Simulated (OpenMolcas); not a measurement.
# Tc⁴⁺ among point charges: CASSCF and CASPT2 levels and susceptibility, part 2 of 2

Aim: the splitting of the states of Tc⁴⁺ in the field of 6 point charges, its lowest levels with spin-orbit coupling and its magnetic susceptibility.

OpenMolcas 26.06; ANO-RCC-VTZP, DKH2, active space 3 electrons in 5 orbitals (4d), orbitals: per spin and parity. Surroundings: 6 point charges of -1 e arranged as a trigonal antiprism (D3d), 2.19 Å from the ion, with a polar angle of 42.7° against the regular 54.74°. Earlier steps stand in the parts before.

## 5. RASSI: spin-orbit coupling between the states

Contents of a.inp:

```
&RASSI
NrOfJobIphs=2 10 40
1 2 3 4 5 6 7 8 9 10
1 2 3 4 5 6 7 8 9 10 11 12 13 14 15 16 17 18 19 20 21 22 23 24 25 26 27
28 29 30 31 32 33 34 35 36 37 38 39 40
IphNames
JOB001
JOB002
EJob
SpinOrbit
DIPRint=1.0
SOCoupling=1000.0
Subsets=2
Property=9
'ANGMOM' 1 'ANGMOM' 2 'ANGMOM' 3 'MLTPL  1' 1 'MLTPL  1' 2 'MLTPL  1' 3
'AMFI' 1 'AMFI' 2 'AMFI' 3
SOProperty=3
'ANGMOM' 1 'ANGMOM' 2 'ANGMOM' 3
```

On the command line:

```bash
> OMP_NUM_THREADS=1 MOLCAS_MEM=1689 MOLCAS_PROJECT=a pymolcas a.inp > a.log
```

Standard output:

```text
SPIN-FREE ENERGIES:
  (Shifted by EMIN (a.u.) =      -4284.9836403969)

 SF State       Relative EMIN(au)   Rel lowest level(eV)    D:o, cm**(-1)      L_eff

     1             0.0000000000        0.0000000000              0.0000         2.9
     2             0.0109815184        0.2988223381           2410.1647         2.9
     3             0.0109815248        0.2988225122           2410.1661         2.9
     4             0.0261766116        0.7123018898           5745.1022         3.0
     5             0.0284218903        0.7733990342           6237.8839         3.0
     6             0.0288485115        0.7850079888           6331.5164         3.0
     7             0.0288485115        0.7850079888           6331.5164         3.0
    11             0.0715466139        1.9468825462          15702.6667         4.3
    12             0.0715466139        1.9468825462          15702.6667         4.3
     8             0.0748991247        2.0381090124          16438.4578         1.2
     9             0.0748991322        2.0381092160          16438.4594         1.2
    13             0.0753905318        2.0514808805          16546.3092         4.1
    14             0.0753905345        2.0514809542          16546.3098         4.1
    15             0.0790679419        2.1515483054          17353.4074         4.0
    16             0.0799514873        2.1755908006          17547.3232         4.0
    17             0.0846225854        2.3026978567          18572.5107         3.6
    18             0.0874420383        2.3794190772          19191.3091         4.2
    19             0.0874420392        2.3794191040          19191.3093         4.2
    20             0.0885604111        2.4098515536          19436.7636         4.1
    21             0.0885604136        2.4098516194          19436.7641         4.1
    22             0.0951849572        2.5901146362          20890.6834         3.1
    23             0.0951849624        2.5901147763          20890.6845         3.1
    24             0.0958665203        2.6086609106          21040.2692         2.8
    25             0.1067874582        2.9058347723          23437.1380         4.5
    26             0.1089873985        2.9656981962          23919.9691         4.3
    27             0.1089873996        2.9656982259          23919.9693         4.3
    10             0.1111167595        3.0236410615          24387.3098         1.2
    28             0.1114749423        3.0333877129          24465.9219         4.4
    29             0.1136105073        3.0914993966          24934.6242         4.8
    30             0.1136105082        3.0914994199          24934.6244         4.8
    31             0.1168266571        3.1790152889          25640.4875         3.2
    32             0.1174906676        3.1970839366          25786.2210         3.6
    33             0.1174906717        3.1970840480          25786.2219         3.6
    34             0.1202306061        3.2716414607          26387.5679         3.7
    35             0.1202306083        3.2716415223          26387.5684         3.7
    36             0.1248099235        3.3962510369          27392.6120         4.5
    37             0.1277755450        3.4769497067          28043.4906         2.4
    38             0.1277755505        3.4769498567          28043.4918         2.4
    39             0.1643629043        4.4725424745          36073.4878         3.1
    40             0.1645483544        4.4775888272          36114.1894         3.1
Eigenvalues of complex Hamiltonian:
   -----------------------------------
  (Shifted by EMIN (a.u.) =      -4284.9836403969)

 SO State       Relative EMIN(au)   Rel lowest level(eV)    D:o, cm**(-1)     J-value

     1            -0.0047996893        0.0000000000              0.0000         2.1
     2            -0.0047996893        0.0000000000              0.0000         2.1
     3            -0.0024112353        0.0649931431            524.2051         2.4
     4            -0.0024112353        0.0649931431            524.2051         2.4
     5             0.0082697373        0.3556372141           2868.4076         2.9
     6             0.0082697373        0.3556372141           2868.4076         2.9
     7             0.0108480944        0.4257978857           3434.2916         3.1
     8             0.0108480944        0.4257978857           3434.2916         3.1
     9             0.0110164252        0.4303783993           3471.2359         2.9
    10             0.0110164252        0.4303783993           3471.2359         2.9
    11             0.0121825524        0.4621103373           3727.1712         3.5
    12             0.0121825524        0.4621103373           3727.1712         3.5
    13             0.0184470734        0.6325766378           5102.0747         1.8
    14             0.0184470734        0.6325766378           5102.0747         1.8
    15             0.0225056847        0.7430170780           5992.8369         1.8
    16             0.0225056847        0.7430170780           5992.8369         1.8
    17             0.0252823097        0.8185728930           6602.2356         3.1
    18             0.0252823097        0.8185728930           6602.2356         3.1
    19             0.0272490988        0.8720919519           7033.8960         1.7
    20             0.0272490988        0.8720919519           7033.8960         1.7
    21             0.0294317871        0.9314859249           7512.9407         3.6
    22             0.0294317871        0.9314859249           7512.9407         3.6
    23             0.0324340204        1.0131808551           8171.8547         3.5
    24             0.0324340204        1.0131808551           8171.8547         3.5
    25             0.0332383002        1.0350664232           8348.3737         1.8
    26             0.0332383002        1.0350664232           8348.3737         1.8
    27             0.0344477218        1.0679764629           8613.8111         3.1
    28             0.0344477218        1.0679764629           8613.8111         3.1
    29             0.0683316596        1.9900053824          16050.4758         2.1
    30             0.0683316596        1.9900053824          16050.4758         2.1
    31             0.0683452645        1.9903755886          16053.4618         2.2
    32             0.0683452645        1.9903755886          16053.4618         2.2
    33             0.0691127005        2.0112585875          16221.8945         1.8
    34             0.0691127005        2.0112585875          16221.8945         1.8
    35             0.0711426597        2.0664965905          16667.4190         1.8
    36             0.0711426597        2.0664965905          16667.4190         1.8
    37             0.0732940300        2.1250383594          17139.5903         1.9
    38             0.0732940300        2.1250383594          17139.5903         1.9
    39             0.0735259195        2.1313483926          17190.4841         2.4
    40             0.0735259195        2.1313483926          17190.4841         2.4
    41             0.0768204109        2.2209960712          17913.5414         1.4
Weights of the five most important spin-orbit-free states for each spin-orbit state.

 SO State  Total energy (au)           Spin-free states, spin, and weights
 -------------------------------------------------------------------------------------------------------
    1        -0.004800       1 1.5  0.7544    2 1.5  0.1150    3 1.5  0.1150   17 0.5  0.0042    7 1.5  0.0026
    2        -0.004800       1 1.5  0.7544    2 1.5  0.1150    3 1.5  0.1150   17 0.5  0.0042    7 1.5  0.0026
    3        -0.002411       1 1.5  0.8597    2 1.5  0.0616    3 1.5  0.0616    4 1.5  0.0072    6 1.5  0.0024
    4        -0.002411       1 1.5  0.8597    2 1.5  0.0616    3 1.5  0.0616    4 1.5  0.0072    6 1.5  0.0024
    5         0.008270       2 1.5  0.4720    3 1.5  0.4720    6 1.5  0.0237    7 1.5  0.0237    1 1.5  0.0010
    6         0.008270       2 1.5  0.4720    3 1.5  0.4720    6 1.5  0.0237    7 1.5  0.0237    1 1.5  0.0010
    7         0.010848       3 1.5  0.3727    2 1.5  0.3727    1 1.5  0.1213    6 1.5  0.0482    7 1.5  0.0482
    8         0.010848       3 1.5  0.3727    2 1.5  0.3727    1 1.5  0.1213    6 1.5  0.0482    7 1.5  0.0482
    9         0.011016       2 1.5  0.4173    3 1.5  0.4173    1 1.5  0.0725    7 1.5  0.0360    6 1.5  0.0360
   10         0.011016       2 1.5  0.4173    3 1.5  0.4173    1 1.5  0.0725    7 1.5  0.0360    6 1.5  0.0360
   11         0.012183       3 1.5  0.3988    2 1.5  0.3988    1 1.5  0.1592    6 1.5  0.0172    7 1.5  0.0172
   12         0.012183       3 1.5  0.3988    2 1.5  0.3988    1 1.5  0.1592    6 1.5  0.0172    7 1.5  0.0172
```

These steps: 11 s of run time, 1 thread of Arm Neoverse V1, shared host.

Spin-free states, with their symmetry labels:

```csv
state,degeneracy,E (cm-1),free-ion L (%)
4A2,1,0,F (96)
4E,2,2410,F (95)
4A1,1,5745,F (100)
4A2,1,6238,F (98)
4E,2,6332,F (100)
2E,2,15703,G (69)
4E,2,16438,P (95)
2E,2,16546,G (56)
2A2,1,17353,G (87)
2A1,1,17547,G (89)
2A1,1,18573,G (74)
2E,2,19191,H (46)
2E,2,19437,G (68)
2E,2,20891,P (29)
2A2,1,21040,P (66)
2A1,1,23437,H (66)
2E,2,23920,H (59)
4A2,1,24387,P (94)
2A2,1,24466,H (74)
2E,2,24935,H (88)
2A1,1,25640,D (61)
2E,2,25786,D (48)
2E,2,26388,H (42)
2A2,1,27393,H (79)
```

With spin-orbit coupling:

```json
{"E (cm-1)": "0.0", "Degeneracy": "2", "Label": "E1/2", "2S+1": "4", "g": "1.64 1.64 1.85"}
{"E (cm-1)": "524.2", "Degeneracy": "2", "Label": "E3/2", "2S+1": "4", "g": "0.00 0.00 5.39"}
{"E (cm-1)": "2868", "Degeneracy": "2", "Label": "E1/2", "2S+1": "4", "g": "1.86 2.12 2.12"}
{"E (cm-1)": "3434", "Degeneracy": "2", "Label": "E3/2", "2S+1": "4", "g": "0.00 0.00 3.63"}
{"E (cm-1)": "3471", "Degeneracy": "2", "Label": "E1/2", "2S+1": "4", "g": "0.70 0.70 3.95"}
{"E (cm-1)": "3727", "Degeneracy": "2", "Label": "E1/2", "2S+1": "4", "g": "1.49 3.51 3.51"}
{"E (cm-1)": "5102", "Degeneracy": "2", "Label": "E3/2", "2S+1": "4", "g": "0.00 0.00 0.19"}
{"E (cm-1)": "5993", "Degeneracy": "2", "Label": "E1/2", "2S+1": "4", "g": "1.12 1.12 3.64"}
{"E (cm-1)": "6602", "Degeneracy": "2", "Label": "E1/2", "2S+1": "4", "g": "0.05 0.05 2.06"}
{"E (cm-1)": "7034", "Degeneracy": "2", "Label": "E1/2", "2S+1": "4", "g": "0.99 0.99 7.48"}
{"E (cm-1)": "7513", "Degeneracy": "2", "Label": "E3/2", "2S+1": "4", "g": "0.00 0.00 1.55"}
{"E (cm-1)": "8172", "Degeneracy": "2", "Label": "E1/2", "2S+1": "4", "g": "1.36 1.36 4.83"}
{"E (cm-1)": "8348", "Degeneracy": "2", "Label": "E3/2", "2S+1": "4", "g": "0.00 0.00 11.47"}
{"E (cm-1)": "8614", "Degeneracy": "2", "Label": "E1/2", "2S+1": "4", "g": "1.67 1.67 8.73"}
{"E (cm-1)": "16050", "Degeneracy": "2", "Label": "E3/2", "2S+1": "2", "g": "0.00 0.00 8.40"}
{"E (cm-1)": "16053", "Degeneracy": "2", "Label": "E1/2", "2S+1": "2", "g": "0.41 0.41 5.83"}
{"E (cm-1)": "16222", "Degeneracy": "2", "Label": "E1/2", "2S+1": "4", "g": "1.64 3.01 3.01"}
{"E (cm-1)": "16667", "Degeneracy": "2", "Label": "E1/2", "2S+1": "4", "g": "0.38 2.26 2.26"}
{"E (cm-1)": "17140", "Degeneracy": "2", "Label": "E3/2", "2S+1": "4", "g": "0.00 0.00 3.70"}
{"E (cm-1)": "17190", "Degeneracy": "2", "Label": "E1/2", "2S+1": "2", "g": "0.08 0.08 3.26"}
{"E (cm-1)": "17914", "Degeneracy": "2", "Label": "E1/2", "2S+1": "4", "g": "0.00 0.00 7.83"}
{"E (cm-1)": "18229", "Degeneracy": "2", "Label": "E3/2", "2S+1": "2", "g": "0.00 0.00 4.07"}
{"E (cm-1)": "18444", "Degeneracy": "2", "Label": "E1/2", "2S+1": "2", "g": "0.34 2.80 2.80"}
{"E (cm-1)": "19160", "Degeneracy": "2", "Label": "E1/2", "2S+1": "2", "g": "1.15 3.51 3.51"}
```

The table of states holds 24 of 33 computed; the rest, higher up, is left out. Principal g values are given for doublets only; a zero marks a field direction without first-order Zeeman splitting.

Powder χT (cm³ K/mol): 0.28 at 2 K, 0.28 at 5 K, 0.28 at 10 K, 0.29 at 20 K, 0.31 at 50 K, 0.34 at 100 K, 0.38 at 150 K, 0.42 at 200 K, 0.46 at 250 K, 0.51 at 300 K.

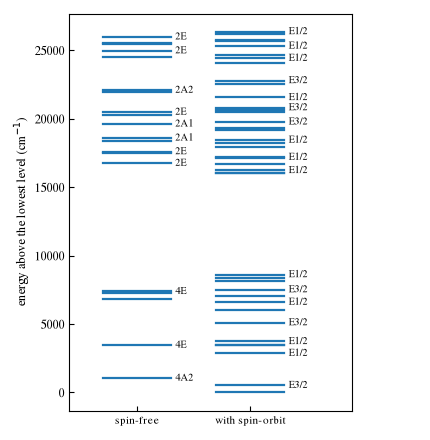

The states in the field without (left) and with (right) spin-orbit coupling.

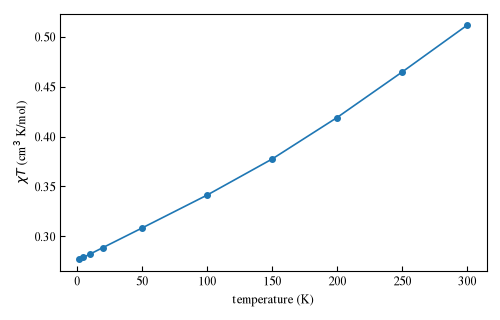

χT against temperature.

Orbitals of the lowest block (energies include the constant potential of the surroundings):

```csv
shell,space,energy (hartree),mean occupation,⟨r²⟩ (bohr²)
1s,inactive,-777.6522,2.000,0.00155
2s,inactive,-114.1008,2.000,0.0262
2p,inactive,-101.9675,6.000,0.0207
3s,inactive,-21.3629,2.000,0.195
3p,inactive,-17.2609,6.000,0.199
3d,inactive,-10.6026,10.000,0.189
4s,inactive,-3.5397,2.000,1.24
4p,inactive,-2.2735,6.000,1.50
4d,RAS2,,3.000,2.46
```

## 6. CASPT2: IPEA 0.25, imaginary shift 0.1 (closed shells correlated: 4s 4p)

Contents of a.inp:

```
>>> COPY JOB001 $Project.JobIph
&CASPT2
Multistate=10 1 2 3 4 5 6 7 8 9 10
NoMult
Frozen=8 6
IPEA=0.25
Imaginary=0.1
MaxIter=60
WThr=0.0 0.3 0.05
PrWF=0.5
NoMix
>>> COPY JOB002 $Project.JobIph
&CASPT2
Multistate=40 1 2 3 4 5 6 7 8 9 10 11 12 13 14 15 16 17 18 19 20 21 22
23 24 25 26 27 28 29 30 31 32 33 34 35 36 37 38 39 40
NoMult
Frozen=8 6
IPEA=0.25
Imaginary=0.1
MaxIter=60
WThr=0.0 0.3 0.05
PrWF=0.5
NoMix
```

Standard output:

```text
Orbital specifications:
      -----------------------

      Symmetry species                           1   2
                                                ag  au
      Frozen orbitals                            8   6
      Inactive orbitals                          1   3
      Active orbitals                            5   0
      Secondary orbitals                        22  23
      Deleted orbitals                           0   0
      Number of basis functions                 36  32
Type of calculation                        SS-CASPT2
      Fock operator                              state-specific
      IPEA shift                                 0.25
      Real shift                                 0.00
      Imaginary shift                            0.10
      The input orbitals will be transformed to quasi-canonical
Reference energy:       -4284.9836403969
      E2 (Non-variational):      -0.2942243111
      Shift correction:          -0.0001007259
      E2 (Variational):          -0.2943250370
      Total energy:           -4285.2779654340
      Residual norm:              0.0000000754
      Reference weight:           0.95168
      Contributions to the CASPT2 correlation energy
      Active & Virtual Only:         -0.0182404006
      One Inactive Excited:          -0.1331792220
      Two Inactive Excited:          -0.1428046884
Reference energy:       -4284.9726588786
      E2 (Non-variational):      -0.2958474880
      Shift correction:          -0.0001027346
      E2 (Variational):          -0.2959502226
      Total energy:           -4285.2686091012
      Residual norm:              0.0000000973
      Reference weight:           0.95110
      Contributions to the CASPT2 correlation energy
      Active & Virtual Only:         -0.0186391476
      One Inactive Excited:          -0.1341424725
      Two Inactive Excited:          -0.1430658679
::    CASPT2 Root  1     Total energy:  -4285.27796543
::    CASPT2 Root  2     Total energy:  -4285.26860910
::    CASPT2 Root  3     Total energy:  -4285.26875790
::    CASPT2 Root  4     Total energy:  -4285.25404164
::    CASPT2 Root  5     Total energy:  -4285.25157866
::    CASPT2 Root  6     Total energy:  -4285.24879684
::    CASPT2 Root  7     Total energy:  -4285.24872189
::    CASPT2 Root  8     Total energy:  -4285.21651468
::    CASPT2 Root  9     Total energy:  -4285.21663445
::    CASPT2 Root 10     Total energy:  -4285.17829252
Orbital specifications:
      -----------------------

      Symmetry species                           1   2
                                                ag  au
      Frozen orbitals                            8   6
      Inactive orbitals                          1   3
      Active orbitals                            5   0
      Secondary orbitals                        22  23
      Deleted orbitals                           0   0
      Number of basis functions                 36  32
Type of calculation                        SS-CASPT2
      Fock operator                              state-specific
      IPEA shift                                 0.25
      Real shift                                 0.00
      Imaginary shift                            0.10
      The input orbitals will be transformed to quasi-canonical
Reference energy:       -4284.9120937830
      E2 (Non-variational):      -0.3045113066
      Shift correction:          -0.0001240753
      E2 (Variational):          -0.3046353819
      Total energy:           -4285.2167291649
      Residual norm:              0.0000000733
      Reference weight:           0.94833
      Contributions to the CASPT2 correlation energy
      Active & Virtual Only:         -0.0238103327
      One Inactive Excited:          -0.1377583417
      Two Inactive Excited:          -0.1429426322
Reference energy:       -4284.9120937829
      E2 (Non-variational):      -0.3045074503
      Shift correction:          -0.0001240314
      E2 (Variational):          -0.3046314817
      Total energy:           -4285.2167252646
      Residual norm:              0.0000000718
      Reference weight:           0.94831
      Contributions to the CASPT2 correlation energy
      Active & Virtual Only:         -0.0239376048
      One Inactive Excited:          -0.1377896289
      Two Inactive Excited:          -0.1427802167
::    CASPT2 Root  1     Total energy:  -4285.21672916
::    CASPT2 Root  2     Total energy:  -4285.21672526
::    CASPT2 Root  3     Total energy:  -4285.21226246
::    CASPT2 Root  4     Total energy:  -4285.21218434
::    CASPT2 Root  5     Total energy:  -4285.21145532
::    CASPT2 Root  6     Total energy:  -4285.21070245
::    CASPT2 Root  7     Total energy:  -4285.20646787
::    CASPT2 Root  8     Total energy:  -4285.20142262
::    CASPT2 Root  9     Total energy:  -4285.20151068
::    CASPT2 Root 10     Total energy:  -4285.20151469
::    CASPT2 Root 11     Total energy:  -4285.20136349
::    CASPT2 Root 12     Total energy:  -4285.19792572
::    CASPT2 Root 13     Total energy:  -4285.19786818
::    CASPT2 Root 14     Total energy:  -4285.19918251
::    CASPT2 Root 15     Total energy:  -4285.18459731
::    CASPT2 Root 16     Total energy:  -4285.18166708
::    CASPT2 Root 17     Total energy:  -4285.18165947
::    CASPT2 Root 18     Total energy:  -4285.18012470
::    CASPT2 Root 19     Total energy:  -4285.17784819
::    CASPT2 Root 20     Total energy:  -4285.17783183
::    CASPT2 Root 21     Total energy:  -4285.17656869
::    CASPT2 Root 22     Total energy:  -4285.17625808
::    CASPT2 Root 23     Total energy:  -4285.17641766
::    CASPT2 Root 24     Total energy:  -4285.17395681
::    CASPT2 Root 25     Total energy:  -4285.17388560
::    CASPT2 Root 26     Total energy:  -4285.16636944
::    CASPT2 Root 27     Total energy:  -4285.16811495
::    CASPT2 Root 28     Total energy:  -4285.16817768
::    CASPT2 Root 29     Total energy:  -4285.13920149
::    CASPT2 Root 30     Total energy:  -4285.13898634
```

This run took 7.1 s in all on 1 thread of Arm Neoverse V1, shared host.

SS-CASPT2: lowest energy less the reference's lowest, -0.2943 hartree; reference weights 0.942 to 0.952.

States without spin-orbit coupling:

```csv
state,degeneracy,E (cm-1),free-ion L (%)
4A2,1,0,F (96)
4E,2,2037,F (95)
4A1,1,5251,F (100)
4A2,1,5791,F (98)
4E,2,6410,F (100)
2E,2,13440,G (69)
4E,2,13474,P (95)
2E,2,14429,G (56)
2A2,1,14597,G (87)
2A1,1,14763,G (89)
2A1,1,15692,G (74)
2E,2,16790,H (46)
2E,2,16796,G (68)
2A2,1,17291,P (66)
2E,2,17573,P (29)
2A1,1,20492,H (66)
2E,2,21136,H (59)
2A2,1,21474,H (74)
4A2,1,21876,P (94)
2E,2,21975,H (88)
2A1,1,22254,D (61)
2E,2,22305,D (48)
2E,2,22835,H (42)
2E,2,24103,D (48)
```

With spin-orbit coupling:

```csv
E (cm-1),Degeneracy,Label,2S+1,g
0,2,E1/2,4,1.48 1.48 1.84
580,2,E3/2,4,0.00 0.00 5.29
2620,2,E1/2,4,1.98 2.27 2.27
3250,2,E3/2,4,0.00 0.00 3.68
3260,2,E1/2,4,0.37 0.37 5.25
3540,2,E1/2,4,0.30 4.19 4.19
4770,2,E3/2,4,0.00 0.00 0.35
5710,2,E1/2,4,1.31 1.31 3.40
6700,2,E1/2,4,0.11 0.11 1.18
6830,2,E1/2,4,1.30 1.30 3.96
7580,2,E3/2,4,0.00 0.00 1.51
7950,2,E3/2,4,0.00 0.00 10.64
8220,2,E1/2,4,1.04 1.04 5.10
8600,2,E1/2,4,1.35 1.35 9.02
13370,2,E1/2,4,2.60 2.83 2.83
13800,2,E1/2,2,0.53 0.53 5.02
13970,2,E3/2,2,0.00 0.00 8.39
13980,2,E1/2,4,1.91 2.59 2.59
14350,2,E3/2,4,0.00 0.00 3.95
14790,2,E1/2,2,0.49 0.49 5.06
15100,2,E1/2,4,0.05 0.05 7.24
15820,2,E1/2,2,0.77 2.68 2.68
16110,2,E3/2,2,0.00 0.00 3.85
16720,2,E1/2,2,2.79 2.79 4.57
```

Powder χT (cm³ K/mol): 0.24 at 2 K, 0.25 at 5 K, 0.25 at 10 K, 0.25 at 20 K, 0.27 at 50 K, 0.30 at 100 K, 0.33 at 150 K, 0.36 at 200 K, 0.40 at 250 K, 0.45 at 300 K.

## 7. The methods side by side

A. CASSCF
B. SS-CASPT2, IPEA 0.25, imaginary shift 0.1 (closed shells correlated: 4s 4p)

```csv
method,ground state,first state of that spin (cm-1),first gap with spin-orbit (cm-1),χT at 300 K
A,4A2,4E 2410,524.2,0.51
B,4A2,4E 2037,578.3,0.45
```

## 8. Summary of results

This closing draws on all 2 parts.

| quantity | value |
| --- | --- |
| method | SS-CASPT2, IPEA 0.25, imaginary shift 0.1 (closed shells correlated: 4s 4p) |
| spin-free ground state | 4A2, 1-fold in its orbital part |
| first state of the same spin within the active space | 4E at 2040 cm⁻¹ |
| lowest level | 2-fold E1/2, g = 1.48, 1.48, 1.84 |
| next level | 578.3 cm⁻¹ |
| χT at 300 K | 0.45 cm³ K/mol |
| effective moment at 300 K | 1.89 μB |

Cost by method:

```csv
method,time of its own steps,time with the reference
A. CASSCF,11 s,11 s
"B. SS-CASPT2, IPEA 0.25, imaginary shift 0.1, +4s 4p",7.1 s,18 s
```

Times are of one thread on a shared host.

What this shows: The spin-free ground state (4A2) comes to 96 % from free-ion F terms and keeps the highest spin of the shell. χT at 300 K is 0.45, against 1.88 cm³ K/mol for the spin alone, so spin-orbit coupling lowers it. CASPT2 does not keep the components of a term degenerate, and the means are used. The field of point charges can differ much from that of real complexes. This is an electrostatic model: the charges have no orbitals.
